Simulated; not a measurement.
## Sb_Ga (+2) in a 54-atom cell of GaN (F-43m)

Wanted: the geometry of Sb_Ga at charge +2 in GaN (F-43m), and the states that it brings. We take a cell of 54 host atoms with 1 Ga taken out and 1 Sb put in.

Calculated with an electronic-structure code; plane-wave PAW DFT, r2SCAN; relaxation and single points of a defect supercell at fixed charge in a uniform background.

## 1. The structure

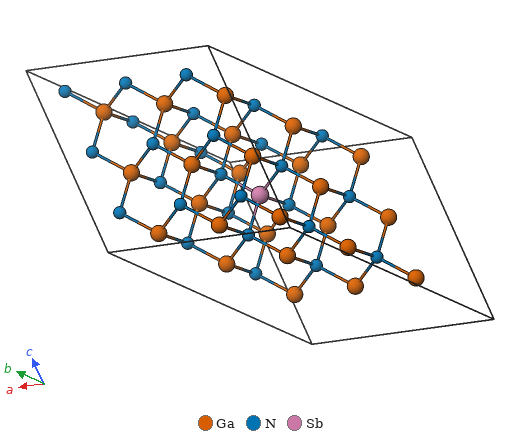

The cell as given, from a free direction (gallium orange, nitrogen blue, antimony pink).

The cell holds 54 atoms: 26 Ga, 27 N and 1 Sb. Its edges and angles: a = 9.542 Å, b = 9.542 Å, c = 9.542 Å, α = 60.0°, β = 60.0°, γ = 60.0°. It derives from GaN (space group F-43m). Nearest the centre at fractional (0.333, 0.667, 0.667): Sb35 at 0.00 Å, N30 at 1.95 Å, N18 at 1.95 Å, N34 at 1.95 Å, N36 at 1.95 Å, Ga33 at 3.18 Å, Ga17 at 3.18 Å, Ga29 at 3.18 Å. The cell carries charge +2.

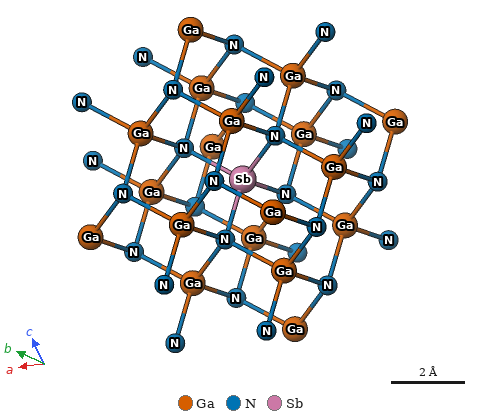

The atoms within 5 Å of the centre.

Structure file:

```xyz
54
Lattice="0.0000 6.7473 6.7473 6.7473 0.0000 6.7473 6.7473 6.7473 0.0000" Properties=species:S:1:pos:R:3 pbc="T T T"
Ga    0.0000    0.0000    0.0000
N     1.1245    1.1245    1.1245
Ga    2.2491    2.2491    0.0000
N     3.3736    3.3736    1.1245
Ga    4.4982    4.4982    0.0000
N     5.6227    5.6227    1.1245
Ga    2.2491    0.0000    2.2491
N     3.3736    1.1245    3.3736
Ga    4.4982    2.2491    2.2491
N     5.6227    3.3736    3.3736
Ga    6.7473    4.4982    2.2491
N     7.8718    5.6227    3.3736
Ga    4.4982    0.0000    4.4982
N     5.6227    1.1245    5.6227
Ga    6.7473    2.2491    4.4982
N     7.8718    3.3736    5.6227
Ga    8.9964    4.4982    4.4982
N    10.1209    5.6227    5.6227
Ga    0.0000    2.2491    2.2491
N     1.1245    3.3736    3.3736
Ga    2.2491    4.4982    2.2491
N     3.3736    5.6227    3.3736
Ga    4.4982    6.7473    2.2491
N     5.6227    7.8718    3.3736
Ga    2.2491    2.2491    4.4982
N     3.3736    3.3736    5.6227
Ga    4.4982    4.4982    4.4982
N     5.6227    5.6227    5.6227
Ga    6.7473    6.7473    4.4982
N     7.8718    7.8718    5.6227
Ga    4.4982    2.2491    6.7473
N     5.6227    3.3736    7.8718
Ga    6.7473    4.4982    6.7473
N     7.8718    5.6227    7.8718
Sb    8.9964    6.7473    6.7473
N    10.1209    7.8718    7.8718
Ga    0.0000    4.4982    4.4982
N     1.1245    5.6227    5.6227
Ga    2.2491    6.7473    4.4982
N     3.3736    7.8718    5.6227
Ga    4.4982    8.9964    4.4982
N     5.6227   10.1209    5.6227
Ga    2.2491    4.4982    6.7473
N     3.3736    5.6227    7.8718
Ga    4.4982    6.7473    6.7473
N     5.6227    7.8718    7.8718
Ga    6.7473    8.9964    6.7473
N     7.8718   10.1209    7.8718
Ga    4.4982    4.4982    8.9964
N     5.6227    5.6227   10.1209
Ga    6.7473    6.7473    8.9964
N     7.8718    7.8718   10.1209
Ga    8.9964    8.9964    8.9964
N    10.1209   10.1209   10.1209
```

Screening for the image-charge correction: ε∞ = 6.00, ε0 = 10.56, computed on the host (DFPT, PBEsol, on the r2SCAN cell), and a cell off the functional's own equilibrium shifts the ionic part.

The cell's shortest repeat is 9.5 Å.

## 2. Relaxing the atoms, r2SCAN

Random displacements of about 0.05 Å break the site symmetry at the start, so that the relaxation can reach a distorted minimum if there is one. Forces are taken on a 2×2×2 shifted mesh. The cell holds 2 electrons fewer than the neutral one, with a uniform background that keeps it neutral on the whole.

File qp2.relax/input.yaml:

```yaml
crystal:
  lattice:
    - [0.0, 6.74729083, 6.74729083]
    - [6.74729083, 0.0, 6.74729083]
    - [6.74729083, 6.74729083, 0.0]
  atoms:
    - { symbol: Ga, position: [0.0, 0.0, 0.0] }
    - { symbol: "N", position: [0.08333333, 0.08333333, 0.08333333] }
    - { symbol: Ga, position: [0.0, 0.0, 0.33333333] }
    - { symbol: "N", position: [0.08333333, 0.08333333, 0.41666667] }
    - { symbol: Ga, position: [0.0, 0.0, 0.66666667] }
    - { symbol: "N", position: [0.08333333, 0.08333333, 0.75] }
    - { symbol: Ga, position: [0.0, 0.33333333, 0.0] }
    - { symbol: "N", position: [0.08333333, 0.41666667, 0.08333333] }
    - { symbol: Ga, position: [0.0, 0.33333333, 0.33333333] }
    - { symbol: "N", position: [0.08333333, 0.41666667, 0.41666667] }
    - { symbol: Ga, position: [0.0, 0.33333333, 0.66666667] }
    - { symbol: "N", position: [0.08333333, 0.41666667, 0.75] }
    - { symbol: Ga, position: [0.0, 0.66666667, 0.0] }
    - { symbol: "N", position: [0.08333333, 0.75, 0.08333333] }
    - { symbol: Ga, position: [0.0, 0.66666667, 0.33333333] }
    - { symbol: "N", position: [0.08333333, 0.75, 0.41666667] }
    - { symbol: Ga, position: [0.0, 0.66666667, 0.66666667] }
    - { symbol: "N", position: [0.08333333, 0.75, 0.75] }
    - { symbol: Ga, position: [0.33333333, 0.0, 0.0] }
    - { symbol: "N", position: [0.41666667, 0.08333333, 0.08333333] }
    - { symbol: Ga, position: [0.33333333, 0.0, 0.33333333] }
    - { symbol: "N", position: [0.41666667, 0.08333333, 0.41666667] }
    - { symbol: Ga, position: [0.33333333, 0.0, 0.66666667] }
    - { symbol: "N", position: [0.41666667, 0.08333333, 0.75] }
    - { symbol: Ga, position: [0.33333333, 0.33333333, 0.0] }
    - { symbol: "N", position: [0.41666667, 0.41666667, 0.08333333] }
    - { symbol: Ga, position: [0.33333333, 0.33333333, 0.33333333] }
    - { symbol: "N", position: [0.41666667, 0.41666667, 0.41666667] }
    - { symbol: Ga, position: [0.33333333, 0.33333333, 0.66666667] }
    - { symbol: "N", position: [0.41666667, 0.41666667, 0.75] }
    - { symbol: Ga, position: [0.33333333, 0.66666667, 0.0] }
    - { symbol: "N", position: [0.41666667, 0.75, 0.08333333] }
    - { symbol: Ga, position: [0.33333333, 0.66666667, 0.33333333] }
    - { symbol: "N", position: [0.41666667, 0.75, 0.41666667] }
    - { symbol: Sb, position: [0.33333333, 0.66666667, 0.66666667] }
    - { symbol: "N", position: [0.41666667, 0.75, 0.75] }
    - { symbol: Ga, position: [0.66666667, 0.0, 0.0] }
    - { symbol: "N", position: [0.75, 0.08333333, 0.08333333] }
    - { symbol: Ga, position: [0.66666667, 0.0, 0.33333333] }
    - { symbol: "N", position: [0.75, 0.08333333, 0.41666667] }
    - { symbol: Ga, position: [0.66666667, 0.0, 0.66666667] }
    - { symbol: "N", position: [0.75, 0.08333333, 0.75] }
    - { symbol: Ga, position: [0.66666667, 0.33333333, 0.0] }
    - { symbol: "N", position: [0.75, 0.41666667, 0.08333333] }
    - { symbol: Ga, position: [0.66666667, 0.33333333, 0.33333333] }
    - { symbol: "N", position: [0.75, 0.41666667, 0.41666667] }
    - { symbol: Ga, position: [0.66666667, 0.33333333, 0.66666667] }
    - { symbol: "N", position: [0.75, 0.41666667, 0.75] }
    - { symbol: Ga, position: [0.66666667, 0.66666667, 0.0] }
    - { symbol: "N", position: [0.75, 0.75, 0.08333333] }
    - { symbol: Ga, position: [0.66666667, 0.66666667, 0.33333333] }
    - { symbol: "N", position: [0.75, 0.75, 0.41666667] }
    - { symbol: Ga, position: [0.66666667, 0.66666667, 0.66666667] }
    - { symbol: "N", position: [0.75, 0.75, 0.75] }
  host:
    repeats: [3, 3, 3]
    atoms:
      - { symbol: Ga, position: [0.0, 0.0, 0.0] }
      - { symbol: "N", position: [0.25, 0.25, 0.25] }
total_charge: 2
basis:
  ecutwfc: 500
  xc_grid: 2
hamiltonian:
  xc: r2scan
  pseudopotentials: { kind: paw, paw: { folder: soft_1 } }
kpoints:
  mp_grid: { grid: [2, 2, 2], shift: [0.5, 0.5, 0.5] }
scf:
  occupations: { method: fixed }
  max_iter: 100
output:
  forces: true
  charged_corrections:
    epsilon: 6.0
    static_epsilon: 10.56
    defect_position: [0.333333, 0.666667, 0.666667]
relax:
  f_tol: 0.02
  max_steps: 80
  random_displacement: { amplitude: 0.05, seed: 3484 }
checkpoint:
  write: "../qp2.relax.run"
  compress: false
  write_wavefunctions: true
  write_every: 100000
```

The run is started by

```sh
> dft run input.yaml --threads 4 --pin off --max-ram 15073MiB --backend cpu --events-out ev --progress --plain --runs-dir out
```

Numbers of over 12 decimals in the logs are rounded to 6 here.

Log:

```text
[... repeated set-up lines and file paths are left out, and long positions are rounded to six places ...]
Engine: dft, aarch64-unknown-linux-gnu
Pseudopotentials: kind: paw
Pseudopotential: Ga, paw, valence charge 13, recommended cutoff 500 eV (meta_gga), soft_1/Ga.paw
Pseudopotential: N, paw, valence charge 5, recommended cutoff 500 eV (meta_gga), soft_1/N.paw
Pseudopotential: Sb, paw, valence charge 15, recommended cutoff 500 eV (meta_gga), soft_1/Sb.paw
Functional definition: r2SCAN
  parameter k0 = 0.174
  parameter k1 = 0.065
  parameter a1 = 4.9479
  exchange = r2scan_x(k0 = k0, k1 = k1, a1 = a1)
  correlation = r2scan_c
Crystal: 54 atoms, lattice volume = 614.353 Å³
Basis set: ecut = 500 eV, 15593 PW (Γ), exchange–correlation on 144×144×144 points (8 copies of the dense FFT grid, shifted against one another)
Bands: 297, of which v1, the nominal top of the filled ones, is band 243 counted from 1 (242 counted from 0)
Symmetry: 1 space group operations
k-points: 4 of 8 (time reversal used)
Non-local potential: Ga, projectors of the file, l = 0: 2, l = 1: 2, l = 2: 3, l = 3: 1
Non-local potential: N, projectors of the file, l = 0: 2, l = 1: 2, l = 2: 1
Non-local potential: Sb, projectors of the file, l = 0: 2, l = 1: 2, l = 2: 2, l = 3: 1
PAW form: soft (Blöchl's): semilocal exchange-correlation on the pseudo side does not see the compensation charge
PAW frozen core: Ga, regenerated for the run's functional (the file was generated under x = pbe(κ = 0.804, μ = 0.219515), c = pbe(β = 0.066725))
PAW frozen core: N, regenerated for the run's functional (the file was generated under x = pbe(κ = 0.804, μ = 0.219515), c = pbe(β = 0.066725))
PAW frozen core: Sb, regenerated for the run's functional (the file was generated under x = pbe(κ = 0.804, μ = 0.219515), c = pbe(β = 0.066725))
PAW one-centre angular grid: Ga, 590 points (default); XC on 160 Gauss nodes
PAW one-centre angular grid: N, 302 points (default); XC on 160 Gauss nodes
PAW one-centre angular grid: Sb, 590 points (default); XC on 160 Gauss nodes
Initial density: superposition of atomic densities (chi_scale 0.1, normalization cell, long waves kept (reshape's long-wave potential 0.08 eV rms))
Initial wavefunctions: pseudopotential atomic-orbital guess
Functional: x = r2scan, c = r2scan; τ floored in thin density (d = 2e-4 eV/Å³)
SCF iter   1: F=—  HF=-115508.495018 eV  |F-HF|=—  |Δ(HF+E_count)|=         —  Δρ=1.29e-1  dr2=8.21e1  dr2_τ=7.85e0  ethr=3.10e-3  ⟨swp⟩=5.0  Hψ=3978  notcnv=0  defer=203
preconditioner: auto → Resta (q_TF=auto, 2.624 Å⁻¹)  ε∞=4.2  [insulator: Δε(μ)=3.364 eV  Ē_g=18.445 eV  n_scr=168 (ndim 8)  ℏωp=33.0 eV  f_vac=0.000  ε∞_Penn≈4.2]
SCF iter   2: F=—  HF=-115488.791431 eV  |F-HF|=—  |Δ(HF+E_count)|=    1.97e1  Δρ=5.54e-2  dr2=1.17e1  dr2_τ=1.09e0  ethr=3.10e-3  ⟨swp⟩=3.0  Hψ=2286  notcnv=0  defer=203
SCF iter   3: F=—  HF=-115488.708799 eV  |F-HF|=—  |Δ(HF+E_count)|=   8.26e-2  Δρ=1.87e-2  dr2=1.82e0  dr2_τ=1.17e-1  ethr=2.42e-3  ⟨swp⟩=2.8  Hψ=1321  notcnv=0  defer=205
SCF iter   4: F=—  HF=-115488.546407 eV  |F-HF|=—  |Δ(HF+E_count)|=   1.62e-1  Δρ=4.93e-3  dr2=8.44e-2  dr2_τ=3.47e-3  ethr=3.74e-4  ⟨swp⟩=4.0  Hψ=1986  notcnv=0  defer=208
SCF iter   5: F=—  HF=-115488.604136 eV  |F-HF|=—  |Δ(HF+E_count)|=   5.77e-2  Δρ=1.81e-3  dr2=2.00e-2  dr2_τ=2.44e-3  ethr=1.74e-5  ⟨swp⟩=3.0  Hψ=2264  notcnv=0  defer=208
SCF iter   6: F=—  HF=-115488.593397 eV  |F-HF|=—  |Δ(HF+E_count)|=   1.07e-2  Δρ=4.52e-4  dr2=1.46e-3  dr2_τ=7.21e-5  ethr=4.11e-6  ⟨swp⟩=3.0  Hψ=1959  notcnv=0  defer=208
SCF iter   7: F=—  HF=-115488.593741 eV  |F-HF|=—  |Δ(HF+E_count)|=   3.44e-4  Δρ=1.95e-4  dr2=2.13e-4  dr2_τ=2.94e-5  ethr=3.00e-7  ⟨swp⟩=2.0  Hψ=1972  notcnv=0  defer=208
SCF iter   8: F=—  HF=-115488.593752 eV  |F-HF|=—  |Δ(HF+E_count)|=   1.05e-5  Δρ=6.63e-5  dr2=2.52e-5  dr2_τ=1.61e-6  ethr=4.39e-8  ⟨swp⟩=2.0  Hψ=1946  notcnv=0  defer=208
SCF iter   9: F=-115488.593755 eV  HF=-115488.593757 eV  |F-HF|=1.45e-6  |Δ(HF+E_count)|=   5.27e-6  Δρ=2.17e-5  dr2=3.02e-6  dr2_τ=2.48e-7  ethr=2.06e-9  ⟨swp⟩=4.0  Hψ=4038  notcnv=0
SCF 1 converged in 9 iterations: F = -115488.593755 eV  dr2 = 3.02e-6
  greatest PAW one-centre occupation: 0.996 electrons in one spin orbital (limit 2), on the Sb atom at site 34 (counted from 0), in its partial waves of l = 2
relax step   1: F+E_penalty+E_count = -115488.59375543 eV  Δ(F+E_penalty+E_count) = +0.000e0 eV  max|allowed force component| = 2.655e0 eV/Å  Δτ_max = 0.0000 Å  (9 SCF iters, dr2 threshold 1.00e-5 eV, accepted)
[... the SCF cycles and remarks between the steps are left out from here to the last step ...]
relax step   2: F+E_penalty+E_count = -115490.06907032 eV  Δ(F+E_penalty+E_count) = -1.475e0 eV  max|allowed force component| = 7.539e-1 eV/Å  Δτ_max = 0.0816 Å  (7 SCF iters, dr2 threshold 1.00e-4 eV, accepted)
relax step   3: F+E_penalty+E_count = -115490.41014470 eV  Δ(F+E_penalty+E_count) = -3.411e-1 eV  max|allowed force component| = 1.259e-2 eV/Å  Δτ_max = 0.0607 Å  (6 SCF iters, dr2 threshold 3.55e-5 eV, accepted)
iter 1 solved again at ethr=1.59e-9 eV; its pass at ethr=3.10e-3 eV (dr2=7.73e-6 eV) is discarded
SCF iter   1: F=—  HF=-115490.410148 eV  |F-HF|=—  |Δ(HF+E_count)|=         —  Δρ=3.51e-5  dr2=7.73e-6  dr2_τ=6.28e-7  ethr=1.59e-9  ⟨swp⟩=1.0  Hψ=3004  notcnv=0  defer=193
SCF iter   2: F=—  HF=-115490.410148 eV  |F-HF|=—  |Δ(HF+E_count)|=   2.62e-7  Δρ=1.86e-5  dr2=2.25e-6  dr2_τ=9.70e-8  ethr=1.59e-9  ⟨swp⟩=2.0  Hψ=1931  notcnv=0  defer=193
SCF iter   3: F=—  HF=-115490.410149 eV  |F-HF|=—  |Δ(HF+E_count)|=   6.96e-7  Δρ=1.09e-5  dr2=7.67e-7  dr2_τ=1.43e-8  ethr=4.62e-10  ⟨swp⟩=3.0  Hψ=2124  notcnv=0  defer=193
SCF iter   4: F=-115490.410149 eV  HF=-115490.410149 eV  |F-HF|=1.44e-8  |Δ(HF+E_count)|=   3.84e-7  Δρ=2.30e-6  dr2=2.81e-8  dr2_τ=3.60e-9  ethr=2.06e-11  ⟨swp⟩=3.0  Hψ=4121  notcnv=0
SCF 4 converged in 4 iterations: F = -115490.410149 eV  dr2 = 2.81e-8
relax step   4: F+E_penalty+E_count = -115490.41014895 eV  Δ(F+E_penalty+E_count) = -4.252e-6 eV  max|allowed force component| = 1.263e-2 eV/Å  Δτ_max = 0.0000 Å  (4 SCF iters, accepted)
NSCF: frozen V_eff on 4 k-points
the band table was solved once a step of the walk had ended and its energy, with any forces and stress, was formed, with the checks that follow a solve (4762 applications of the Hamiltonian). They found nothing against the state; [...]
iter 1 solved again at ethr=5.79e-12 eV; its pass at ethr=3.10e-3 eV (dr2=2.81e-8 eV) is discarded
SCF iter   1: F=—  HF=-115490.410149 eV  |F-HF|=—  |Δ(HF+E_count)|=         —  Δρ=2.30e-6  dr2=2.81e-8  dr2_τ=3.59e-9  ethr=5.79e-12  ⟨swp⟩=1.0  Hψ=3304  notcnv=0
SCF iter   2: F=-115490.410149 eV  HF=-115490.410149 eV  |F-HF|=2.52e-9  |Δ(HF+E_count)|=   1.86e-9  Δρ=9.60e-7  dr2=5.47e-9  dr2_τ=4.60e-10  ethr=5.78e-12  ⟨swp⟩=3.0  Hψ=3128  notcnv=0
SCF 5 converged in 2 iterations: F = -115490.410149 eV  dr2 = 5.47e-9
NSCF: frozen V_eff on 4 k-points
the band table was solved once a step of the walk had ended and its energy, with any forces and stress, was formed, with the checks that follow a solve (3615 applications of the Hamiltonian). They found nothing against the state; [...]
SCF converged after 2 iterations
Free energy (F): -115490.410149 eV
Harris-Foulkes:  -115490.410149 eV  (|F-HF|=2.52e-9)
Internal energy: -115490.410149 eV  (E = F + TS)
E sigma→0 (E₀):  -115490.410149 eV
Fermi energy:    9.637420 eV
--- Per-component energies (eV) ---
  E_band       = -445.101782
  E_kinetic    = 6523.448241
  E_local      = -38060.682157  (includes V_loc(G=0)·N_el)
  E_nonlocal   = -951.499187
  E_hartree    = 23890.477861
  E_xc         = -3143.245291
  E_vxc        = -3792.286808  (∫ρ·V_xc dr)
  E_paw        = -60377.247817  (= ΣΔE_a)
  E_vpaw       = -12151.985375  (= ΣTr[D̂ρ^β])
  E_aug_tail   = 0.000510  (compensation charges beyond the density's cutoff)
  E_vtau       = 206.947071  (kinetic-family band-sum trace: ∫τ·v_τ [+ j·A + Jᵃ·Aᵃ] dr)
  E_ewald      = -43354.390418
  E_core_change = -17.271892  (= ΣΔE_core)
  E_smearing   = -0.000000  (= −TS)
  E_closure    = 0.000000  (closes the sum)
  E_deformation_potential = 36.666997  (in the stress; not in F)
  Σ components = -115490.410149   (vs F -115490.410149, Δ=0.00e0)
--- Forces (eV/Å), atoms counted from 1 ---
  atom   1  Ga    -0.00256455    -0.00044581    -0.00073869
  atom   2  N     -0.00167603    -0.00012375     0.00225485
  [... 14 atoms left out ...]
  atom  17  Ga    -0.00296147     0.00391854     0.00074103
  atom  18  N     -0.01263543     0.00345074     0.00990383
  [... 6 atoms left out ...]
  atom  25  Ga     0.00534398     0.00550239    -0.00223052
  [... 3 atoms left out ...]
  atom  29  Ga     0.00077747    -0.00239246    -0.00136835
  atom  30  N      0.00486844    -0.01249434     0.00350907
  [... 2 atoms left out ...]
  atom  33  Ga     0.00314695    -0.00242827    -0.00405023
  atom  34  N      0.00262593     0.00649362    -0.00816359
  atom  35  Sb    -0.00084074    -0.00633956     0.00052352
  atom  36  N     -0.00122593    -0.00084936    -0.00276838
  [... 10 atoms left out ...]
  atom  47  Ga    -0.00848325    -0.00035232     0.00509373
  [... 7 atoms left out ...]
  max |Σ_I F_I| component: 7.21e-4 eV/Å
--- Charged-cell corrections in eV (Makov–Payne, q = +2.000 e, ε = 10.560) ---
  F (periodic)     = -115490.410149  (uncorrected; the corrections below are reported, never added to it)
  E_corr1          = +0.926584  (monopole, q²α_M/2εL)
  F Makov-Payne    = -115489.483565  (F + E_corr1; no measured alignment; for a localised charge, not one spread in a band: unchecked)
  no potential alignment in this run, which stands beside a crystal: run the host's input off dft write-host-input, and read the two finished runs by dft place-levels (neither reads a slab, a wire or a sheet, whose cell leaves a vacuum)
--- Band table (eV) ---
  k-point 0: bands = ["-20.7596", "-20.7593", "-20.7592", "-20.6318", [... 289 left out ...] "18.9204", "19.0308", "19.2270", "19.7945"]
  k-point 1: bands = ["-20.7596", "-20.7593", "-20.7592", "-20.6318", [... 289 left out ...] "18.6904", "18.7508", "19.1939", "19.4570"]
  [... further k-points left out ...]
--- Relaxed structure (4 steps of the walk, 4 accepted, 0 SCFs on fresh bases) ---
  F+E_penalty+E_count = -115490.41014895 eV   max|allowed force component| = 1.263e-2 eV/Å
  atoms:
    - { symbol: Ga, position: [-0.001004, 0.000896, 0.001017] }
    - { symbol: N, position: [0.083264, 0.083325, 0.083450] }
    [... 14 atoms left out ...]
    - { symbol: Ga, position: [-0.004140, 0.664431, 0.664445] }
    - { symbol: N, position: [0.077499, 0.751892, 0.751995] }
    [... 6 atoms left out ...]
    - { symbol: Ga, position: [0.330928, 0.329377, 0.008599] }
    [... 3 atoms left out ...]
    - { symbol: Ga, position: [0.330949, 0.329340, 0.664476] }
    - { symbol: N, position: [0.418451, 0.410976, 0.751994] }
    [... 2 atoms left out ...]
    - { symbol: Ga, position: [0.330964, 0.664384, 0.329452] }
    - { symbol: N, position: [0.418446, 0.751896, 0.411084] }
    - { symbol: Sb, position: [0.333225, 0.666677, 0.666791] }
    - { symbol: N, position: [0.418480, 0.751938, 0.751994] }
    [... 10 atoms left out ...]
    - { symbol: Ga, position: [0.675055, 0.329350, 0.664564] }
    [... 7 atoms left out ...]
```

Run time: 3.7 min. Hardware: 4 threads of Arm Neoverse V2, shared host; peak memory 5.2 GiB; 14 min of CPU time.

The steps of the relaxation:

| step | energy less that of the first step (eV) | largest force component (eV/Å) |
| --- | --- | --- |
| 1 | 0.0000 | 2.6555 |
| 2 | -1.4753 | 0.7539 |
| 3 | -1.8164 | 0.0126 |
| 4 | -1.8164 | 0.0126 |

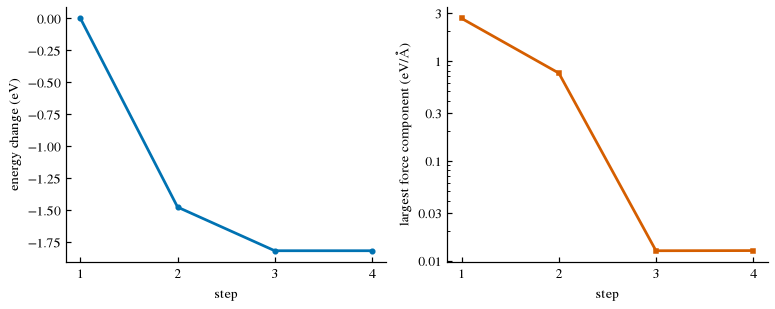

Energy and largest force along the relaxation.

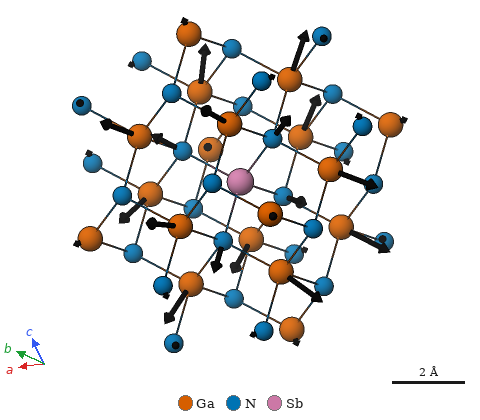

Displacements in the relaxation from the typed sites near the centre, exaggerated; the longest in the cell stands for 0.07 Å.

The atoms that moved most (Å, from the sites as typed, ahead of the random displacement):

```
atom      dx      dy      dz  length
Ga51  -0.043   0.031   0.042   0.068
Ga17  -0.031  -0.043  -0.042   0.068
Ga29  -0.042  -0.031  -0.042   0.067
Ga23   0.042  -0.031   0.042   0.067
Ga53  -0.031   0.042   0.042   0.067
 Ga5   0.042  -0.042   0.031   0.067
Ga31   0.042   0.042  -0.030   0.067
Ga21   0.030  -0.042   0.042   0.067
```

The largest force component ends at 0.0126 eV/Å, within the tolerance of 0.02 eV/Å. The energy fell by 1.82 eV, counted from the randomly displaced start.

Neighbours of Sb35 at the end:

```
atom  distance (Å)
 N30         1.992
 N34         1.992
 N36         1.992
 N18         1.992
Ga13         3.240
Ga25         3.240
Ga47         3.240
Ga31         3.241
Ga53         3.241
Ga23         3.241
 Ga5         3.241
Ga33         3.241
Ga29         3.241
Ga21         3.241
Ga51         3.241
Ga17         3.241
```

[end of part 1 of 2]

[Logs are printed without paths, hosts, clocks, repeated set-up lines and the standing remarks that a program may print on its own settings, such as how far it seeks lower states.]

[Hosts, paths, dates, database ids (printed as entryN), source tags and the programs' standing remarks are cut or masked in the printed files.]

[A defect's name tells the site on which it was built; relaxed atoms can leave that site.]

[For some hosts the program warned that the k-mesh of the response run may be too coarse for force constants and the static dielectric constant; such warnings are not shown here.]
